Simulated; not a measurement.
**Run report: CH₆AlClN₂, nudged elastic band**

CH₆AlClN₂, computed with RKS PBE0-D4/def2-SVP.

Figures and captions count atoms from 1; the log counts them from 0 in places.

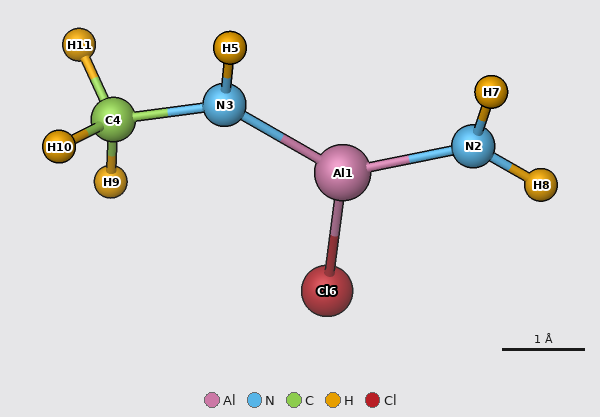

Fig. 1: The structure as given in the input (ball-and-stick view, seen at a tilt; atoms are numbered from 1 in the order of the input). Sticks mark near contacts. Bond lengths as drawn: Al–Cl 2.10 Å, Al–N 1.76 Å, C–H 1.09 to 1.10 Å, C–N 1.45 Å and H–N 1.01 Å.

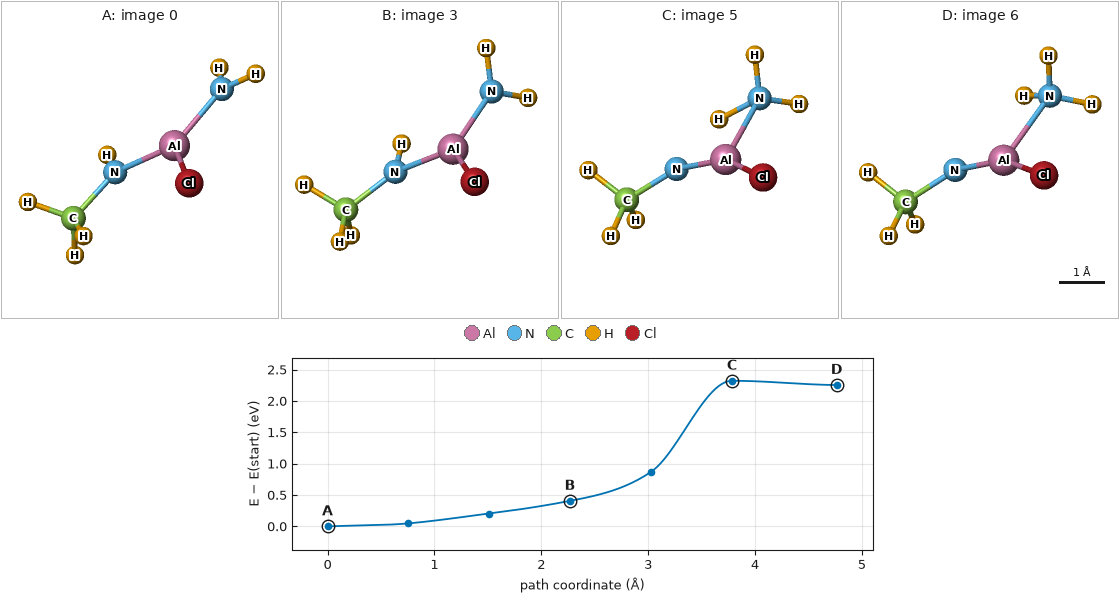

Fig. 2: Images of the last band (counted from 0; ball-and-stick, seen at an oblique angle) above the energy along the path; the line is a cubic interpolation that uses the forces. The highest image is number 5, 2.322 eV above the start and 0.067 eV above the end (the climbing image); the end lies 2.255 eV above the start. The path is 4.77 Å long. The band converged in 23 iterations. The end points carry forces over 0.1 eV/Å, so they aren't fully relaxed minima and the barriers are approximate.

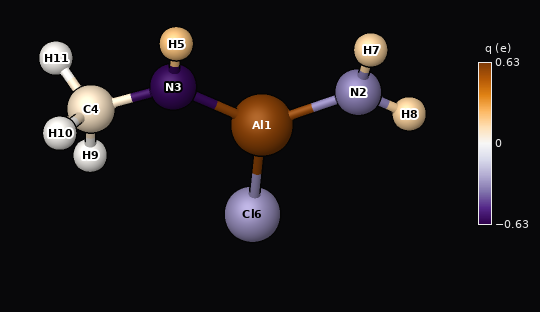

Fig. 3: Mulliken charges, as the colour of each atom (ball-and-stick view, seen at a tilt; atoms are numbered from 1 in the order of the input; Mulliken charges depend strongly on the basis). By element: Al +0.59, N −0.60 to −0.35, C +0.09, H +0.01 to +0.21 and Cl −0.31 e.

These pictures come from the run below.

## The input
```yaml
crystal:
  periodic: [false, false, false]
  atoms:
    - {symbol: Al, position_ang: [0.423832, -0.266579, 0.852479]}
    - {symbol: N, position_ang: [1.956654, -1.085049, 1.125157]}
    - {symbol: N, position_ang: [-0.184862, 0.134806, -0.749158]}
    - {symbol: C, position_ang: [-1.421947, 0.803142, -1.096665]}
    - {symbol: H, position_ang: [0.356406, -0.107452, -1.565011]}
    - {symbol: Cl, position_ang: [-0.736690, 0.257072, 2.522278]}
    - {symbol: H, position_ang: [2.600246, -1.386311, 0.413326]}
    - {symbol: H, position_ang: [2.307532, -1.316368, 2.039382]}
    - {symbol: H, position_ang: [-1.979184, 1.046525, -0.189809]}
    - {symbol: H, position_ang: [-1.249722, 1.743573, -1.633400]}
    - {symbol: H, position_ang: [-2.072366, 0.176642, -1.718377]}
basis:
  gaussian: {orbitals: def2-SVP}
hamiltonian: {xc: pbe0, dispersion: d4}
neb:
  images: 5
  climbing: true
  max_iterations: 40
  initial_path: idpp
  final_atoms:
    - {symbol: Al, position_ang: [-0.088916, -0.169746, 1.084552]}
    - {symbol: N, position_ang: [1.708856, -0.895452, 0.660062]}
    - {symbol: N, position_ang: [-0.499562, 0.312547, -0.455742]}
    - {symbol: C, position_ang: [-1.481500, 0.914704, -1.288061]}
    - {symbol: H, position_ang: [1.626305, -0.665665, -0.336083]}
    - {symbol: Cl, position_ang: [-0.337192, -0.459861, 3.161630]}
    - {symbol: H, position_ang: [1.847107, -1.893483, 0.776085]}
    - {symbol: H, position_ang: [2.509540, -0.419414, 1.061246]}
    - {symbol: H, position_ang: [-2.404889, 1.227528, -0.778669]}
    - {symbol: H, position_ang: [-1.087297, 1.813403, -1.787711]}
    - {symbol: H, position_ang: [-1.792553, 0.235439, -2.097107]}
```

Launched with:
```bash
dft run in.yaml --threads 8 --pin off --events-out ev --progress --plain --max-ram 19148MiB
```

## Log
```
Functional definition: PBE0
  name "PBE0"
  cite "Adamo & Barone, J. Chem. Phys. 110, 6158 (1999) doi:10.1063/1.478522"
  cite "Perdew, Burke & Ernzerhof, Phys. Rev. Lett. 77, 3865 (1996) doi:10.1103/PhysRevLett.77.3865"
  parent pbe
  parameter a = 0.25
  parameter kappa = 0.804
  parameter beta = 0.06672455060314922
  exchange = (1 - a)*pbe_x(kappa = kappa, mu = beta*pi^2/3) + a*exact_x
  correlation = pbe_c(beta = beta)
1151 factors; integrals over basis functions are off by at most 3.8e-4 eV
mean field evaluation 1: about -23205.8827 eV, gradient 7.3e1 eV
mean field evaluation 2: about -23194.1971 eV, gradient 9.9e1 eV
mean field evaluation 4: about -23217.0923 eV, gradient 3.7e0 eV
mean field evaluation 8: about -23217.1484 eV, gradient 9.0e-2 eV
mean field -23217.14839515 eV, -853.2144663735 hartree, gradient 2.0e-5 eV, S^2 0.000000; 0 other end points of the search recorded, 0 dependent functions left out
the calculation of the forces begins
reference -23217.14842447 eV, -853.2144674507 hartree; 28, 28 occupied and 80, 80 virtual orbitals, 1151 factors
1152 factors; integrals over basis functions are off by at most 1.0e-3 eV
mean field evaluation 16: about -23201.0569 eV, gradient 7.7e1 eV
mean field evaluation 32: about -23214.9014 eV, gradient 7.6e-5 eV
mean field -23214.90144179 eV, -853.1318923605 hartree, gradient 7.6e-5 eV, S^2 0.000000; 0 other end points of the search recorded, 0 dependent functions left out
[... from here on the field's lines of each further geometry are left out, up to the last ...]
WARN: NEB end point (image 0): max|allowed force component| = 4.013e-1 eV/Å (the criterion of neb.relax_end_points is 1.000e-2). That is over neb.f_tol: it is no minimum, so the barrier can be far off. Relax it first
WARN: NEB end point (image 6): max|allowed force component| = 4.024e-1 eV/Å (the criterion of neb.relax_end_points is 1.000e-2). That is over neb.f_tol: it is no minimum, so the barrier can be far off. Relax it first
NEB iter   1: max|band force component| = 3.474e0 eV/Å  barrier→ = 4.3140 eV  barrier← = 2.0594 eV  Δτ_max = 0.2000 Å  (193 SCF iters)
NEB iter   2: max|band force component| = 3.422e0 eV/Å  barrier→ = 3.1209 eV  barrier← = 0.8663 eV  Δτ_max = 0.2000 Å  (148 SCF iters)
NEB iter   3: max|band force component| = 7.782e0 eV/Å  barrier→ = 2.7091 eV  barrier← = 0.4544 eV  Δτ_max = 0.1021 Å  (148 SCF iters)
NEB iter   4: max|band force component| = 1.548e0 eV/Å  barrier→ = 2.3557 eV  barrier← = 0.1010 eV  Δτ_max = 0.2000 Å  (149 SCF iters)
NEB iter   5: max|band force component| = 2.143e0 eV/Å  barrier→ = 2.3020 eV  barrier← = 0.0474 eV  Δτ_max = 0.1009 Å  (148 SCF iters)
NEB iter   6: max|band force component| = 1.764e0 eV/Å  barrier→ = 2.2905 eV  barrier← = 0.0358 eV  Δτ_max = 0.0613 Å  (147 SCF iters)
NEB iter   7: max|band force component| = 5.015e-1 eV/Å  barrier→ = 2.2876 eV  barrier← = 0.0329 eV  Δτ_max = 0.0932 Å  (148 SCF iters)
NEB iter   8: max|band force component| = 1.959e-1 eV/Å  barrier→ = 2.2803 eV  barrier← = 0.0257 eV  CI = image 5  Δτ_max = 0.0325 Å  (136 SCF iters)
NEB iter   9: max|band force component| = 1.742e-1 eV/Å  barrier→ = 2.2846 eV  barrier← = 0.0299 eV  CI = image 5  Δτ_max = 0.0341 Å  (143 SCF iters)
NEB iter  10: max|band force component| = 2.071e-1 eV/Å  barrier→ = 2.2910 eV  barrier← = 0.0363 eV  CI = image 5  Δτ_max = 0.0321 Å  (137 SCF iters)
NEB iter  11: max|band force component| = 1.508e-1 eV/Å  barrier→ = 2.2967 eV  barrier← = 0.0421 eV  CI = image 5  Δτ_max = 0.1001 Å  (140 SCF iters)
NEB iter  12: max|band force component| = 1.442e-1 eV/Å  barrier→ = 2.3168 eV  barrier← = 0.0622 eV  CI = image 5  Δτ_max = 0.0997 Å  (147 SCF iters)
NEB iter  13: max|band force component| = 1.258e-1 eV/Å  barrier→ = 2.3308 eV  barrier← = 0.0762 eV  CI = image 5  Δτ_max = 0.0500 Å  (147 SCF iters)
NEB iter  14: max|band force component| = 2.694e-1 eV/Å  barrier→ = 2.3349 eV  barrier← = 0.0803 eV  CI = image 5  Δτ_max = 0.0250 Å  (147 SCF iters)
NEB iter  15: max|band force component| = 7.744e-2 eV/Å  barrier→ = 2.3300 eV  barrier← = 0.0754 eV  CI = image 5  Δτ_max = 0.0371 Å  (139 SCF iters)
NEB iter  16: max|band force component| = 5.433e-2 eV/Å  barrier→ = 2.3283 eV  barrier← = 0.0736 eV  CI = image 5  Δτ_max = 0.0500 Å  (138 SCF iters)
NEB iter  17: max|band force component| = 4.415e-2 eV/Å  barrier→ = 2.3269 eV  barrier← = 0.0723 eV  CI = image 5  Δτ_max = 0.0500 Å  (136 SCF iters)
NEB iter  18: max|band force component| = 5.890e-2 eV/Å  barrier→ = 2.3255 eV  barrier← = 0.0709 eV  CI = image 5  Δτ_max = 0.1003 Å  (29 SCF iters)
NEB iter  19: max|band force component| = 1.485e-1 eV/Å  barrier→ = 2.3237 eV  barrier← = 0.0691 eV  CI = image 5  Δτ_max = 0.0501 Å  (144 SCF iters)
NEB iter  20: max|band force component| = 1.520e-1 eV/Å  barrier→ = 2.3229 eV  barrier← = 0.0683 eV  CI = image 5  Δτ_max = 0.0250 Å  (143 SCF iters)
NEB iter  21: max|band force component| = 7.393e-2 eV/Å  barrier→ = 2.3226 eV  barrier← = 0.0680 eV  CI = image 5  Δτ_max = 0.0500 Å  (142 SCF iters)
NEB iter  22: max|band force component| = 6.232e-2 eV/Å  barrier→ = 2.3222 eV  barrier← = 0.0676 eV  CI = image 5  Δτ_max = 0.0325 Å  (136 SCF iters)
the calculation of the forces begins
reference -23214.88361131 eV, -853.1312371023 hartree; 28, 28 occupied and 80, 80 virtual orbitals, 1151 factors
these checks for a lower state are left out or cut short: stability, starts, cluster_reference, orbital_swaps, neighbouring_geometries, increment
1151 factors; integrals over basis functions are off by at most 9.4e-4 eV
mean field evaluation 1216: about -23207.9723 eV, gradient 3.9e1 eV
mean field -23214.46344334 eV, -853.1157962143 hartree, gradient 1.8e-6 eV, S^2 0.000000; 0 other end points of the search recorded, 0 dependent functions left out
the calculation of the forces begins
reference -23214.46347292 eV, -853.1157973014 hartree; 28, 28 occupied and 80, 80 virtual orbitals, 1151 factors
NEB iter  23: max|band force component| = 4.467e-2 eV/Å  barrier→ = 2.3220 eV  barrier← = 0.0674 eV  CI = image 5  CI's point: of a kind that is not told: the force calls were inconclusive, a negative curvature could not be distinguished from the path's own, the only one lies far off the path, or fixed occupations may fill a level only in part  Δτ_max = 0.0000 Å  (1233 SCF iters)
Total energy: -23215.02125466 eV, -853.1362954021 hartree
Atom 0 at     0.120387    -0.397232     1.235400 Å, force     0.001645     0.000771    -0.004502 eV/Å
Atom 1 at     1.704608    -0.882446     0.214322 Å, force    -0.000386    -0.013287     0.007865 eV/Å
Atom 2 at    -0.442304     0.272404    -0.222573 Å, force    -0.005057     0.006723     0.001652 eV/Å
Atom 3 at    -1.476085     0.963587    -0.910500 Å, force     0.008953    -0.010694     0.003759 eV/Å
Atom 4 at     0.950189    -0.324286    -0.494523 Å, force    -0.000449     0.010448    -0.006280 eV/Å
Atom 5 at    -0.000176    -0.897884     3.271810 Å, force    -0.000289    -0.000825     0.000594 eV/Å
Atom 6 at     1.893004    -1.848558    -0.047303 Å, force     0.001900     0.000756     0.000095 eV/Å
Atom 7 at     2.593502    -0.403810     0.348429 Å, force    -0.001292     0.002832    -0.001190 eV/Å
Atom 8 at    -2.380687     1.161625    -0.303759 Å, force    -0.002513     0.002832     0.001238 eV/Å
Atom 9 at    -1.138923     1.951107    -1.287242 Å, force     0.000932     0.000650    -0.001782 eV/Å
Atom 10 at    -1.823615     0.405493    -1.803858 Å, force    -0.003444    -0.000206    -0.001449 eV/Å
Dipole moment:     0.652492    -0.266130    -0.174270 e Å
```

## The last band as extended XYZ (Å, eV, eV/Å)
```
11
Properties=species:S:1:pos:R:3:forces:R:3 image=0 energy=-23217.34324
Al    0.4238   -0.2666    0.8525    0.0538  -0.0314   0.0562
N     1.9567   -1.0850    1.1252   -0.2154   0.1154  -0.0477
N    -0.1849    0.1348   -0.7492   -0.2812   0.1450   0.0426
C    -1.4219    0.8031   -1.0967    0.4013  -0.2144   0.0916
H     0.3564   -0.1075   -1.5650    0.1630  -0.0731  -0.2361
Cl   -0.7367    0.2571    2.5223   -0.1006   0.0467   0.1180
H     2.6002   -1.3863    0.4133    0.2247  -0.1073  -0.2071
H     2.3075   -1.3164    2.0394    0.1337  -0.0846   0.2806
H    -1.9792    1.0465   -0.1898   -0.1681   0.0755   0.2393
H    -1.2497    1.7436   -1.6334    0.0011   0.2681  -0.1578
H    -2.0724    0.1766   -1.7184   -0.2123  -0.1399  -0.1795
11
Properties=species:S:1:pos:R:3:forces:R:3 image=1 energy=-23217.29468
Al    0.4184   -0.2912    0.9144    0.0112   0.0075  -0.0185
N     1.9692   -1.1327    1.0090   -0.0044  -0.0107   0.0197
N    -0.2141    0.2042   -0.6592    0.0142  -0.0037  -0.0198
C    -1.4495    0.8263   -1.0683   -0.0040  -0.0086   0.0065
H     0.4295    0.0954   -1.4374   -0.0046   0.0046  -0.0405
Cl   -0.6694    0.1539    2.6644    0.0051   0.0448  -0.0292
H     2.3229   -1.7766    0.3121    0.0431   0.0548  -0.0500
H     2.6058   -1.0937    1.7948   -0.0382  -0.0712   0.0814
H    -2.1282    0.9377   -0.2093    0.0157  -0.0133   0.0247
H    -1.2951    1.8389   -1.4868   -0.0179  -0.0020   0.0086
H    -1.9895    0.2377   -1.8333   -0.0201  -0.0020   0.0171
11
Properties=species:S:1:pos:R:3:forces:R:3 image=2 energy=-23217.13764
Al    0.3927   -0.3624    0.9759    0.0343   0.0066  -0.0408
N     1.9994   -1.1034    0.8216   -0.0046  -0.0106   0.0309
N    -0.2795    0.2357   -0.5396    0.0270  -0.0013  -0.0456
C    -1.4656    0.8841   -1.0325   -0.0115  -0.0111   0.0131
H     0.4169    0.1271   -1.2731   -0.0036   0.0286  -0.0766
Cl   -0.6301   -0.1607    2.8093   -0.0207   0.0624  -0.0675
H     2.1598   -2.0153    0.4101    0.0369   0.0135  -0.0330
H     2.8196   -0.8159    1.3402    0.0106  -0.0727   0.1237
H    -2.2135    1.0021   -0.2348    0.0177  -0.0265   0.0520
H    -1.2533    1.8951   -1.4283   -0.0406   0.0044   0.0195
H    -1.9466    0.3135   -1.8487   -0.0455   0.0066   0.0242
11
Properties=species:S:1:pos:R:3:forces:R:3 image=3 energy=-23216.93564
Al    0.3465   -0.4202    1.0875    0.0768  -0.0137  -0.0749
N     1.9430   -1.0765    0.6488    0.0277  -0.0335   0.0719
N    -0.3606    0.2544   -0.3738    0.0196   0.0131  -0.0601
C    -1.4591    0.9289   -1.0031   -0.0289  -0.0041   0.0238
H     0.3891    0.0728   -1.0401   -0.0470   0.0666  -0.1602
Cl   -0.4747   -0.4716    3.0267   -0.0840   0.0680  -0.1110
H     2.1078   -2.0431    0.3979    0.0854  -0.0535   0.0719
H     2.8225   -0.6058    0.8180    0.0829  -0.0697   0.0982
H    -2.2918    1.0930   -0.3050    0.0047  -0.0174   0.0833
H    -1.1647    1.9187   -1.4003   -0.0624   0.0204   0.0298
H    -1.8582    0.3495   -1.8564   -0.0746   0.0241   0.0271
11
Properties=species:S:1:pos:R:3:forces:R:3 image=4 energy=-23216.47348
Al    0.2771   -0.4424    1.2130    0.3712  -0.1425  -0.0602
N     1.8142   -0.9861    0.4473    0.2144  -0.1997   0.2885
N    -0.4111    0.2559   -0.2333    0.0387  -0.0452   0.0131
C    -1.4275    0.9357   -0.9774    0.0271  -0.0126   0.0016
H     0.4602   -0.0387   -0.7256   -0.9143   0.5799  -0.4870
Cl   -0.1943   -0.7227    3.2407   -0.1926   0.1141  -0.1028
H     1.9765   -1.9304    0.1234    0.1842  -0.1232   0.1124
H     2.6847   -0.4736    0.4923    0.1850  -0.1057   0.1234
H    -2.3182    1.1400   -0.3620    0.0760  -0.0534   0.0723
H    -1.0862    1.9127   -1.3693    0.0091  -0.0018   0.0138
H    -1.7753    0.3496   -1.8489    0.0011  -0.0098   0.0249
11
Properties=species:S:1:pos:R:3:forces:R:3 image=5 energy=-23215.02123
Al    0.1204   -0.3972    1.2354    0.0016   0.0008  -0.0045
N     1.7046   -0.8824    0.2143   -0.0004  -0.0133   0.0079
N    -0.4423    0.2724   -0.2226   -0.0051   0.0067   0.0017
C    -1.4761    0.9636   -0.9105    0.0090  -0.0107   0.0038
H     0.9502   -0.3243   -0.4945   -0.0004   0.0104  -0.0063
Cl   -0.0002   -0.8979    3.2718   -0.0003  -0.0008   0.0006
H     1.8930   -1.8486   -0.0473    0.0019   0.0008   0.0001
H     2.5935   -0.4038    0.3484   -0.0013   0.0028  -0.0012
H    -2.3807    1.1616   -0.3038   -0.0025   0.0028   0.0012
H    -1.1389    1.9511   -1.2872    0.0009   0.0006  -0.0018
H    -1.8236    0.4055   -1.8039   -0.0034  -0.0002  -0.0014
11
Properties=species:S:1:pos:R:3:forces:R:3 image=6 energy=-23215.08861
Al    0.1246   -0.3165    1.0475   -0.0361  -0.0070   0.1010
N     1.8052   -0.9292    0.1879   -0.1049   0.0223   0.1202
N    -0.5791    0.3573   -0.3033   -0.1482   0.1067  -0.1393
C    -1.7049    1.0390   -0.8393    0.4024  -0.2487   0.2105
H     1.5297   -0.5698   -0.7323   -0.0632   0.0801  -0.2014
Cl    0.2868   -0.8901    3.0735    0.0116  -0.0327   0.1108
H     1.9640   -1.9296    0.1369    0.0604  -0.2779  -0.0335
H     2.6686   -0.4898    0.4882    0.2534   0.1169   0.0627
H    -2.5112    1.2551   -0.1230   -0.2482   0.0835   0.1523
H    -1.4162    2.0071   -1.2776    0.0278   0.2656  -0.1453
H    -2.1676    0.4665   -1.6584   -0.1549  -0.1088  -0.2379
```

## Results in brief

| quantity | value |
| --- | --- |
| outcome | converged |
| barrier, forward | 2.322 eV |
| barrier, backward | 0.067 eV |
| dipole moment (one image of the band) | 3.49 D |
| hardware | 8 threads of Intel Xeon, 31 GiB of memory available, shared host |
| wall time | 84 s (CPU time 9.2 min) |
| peak memory | 0.51 GiB |
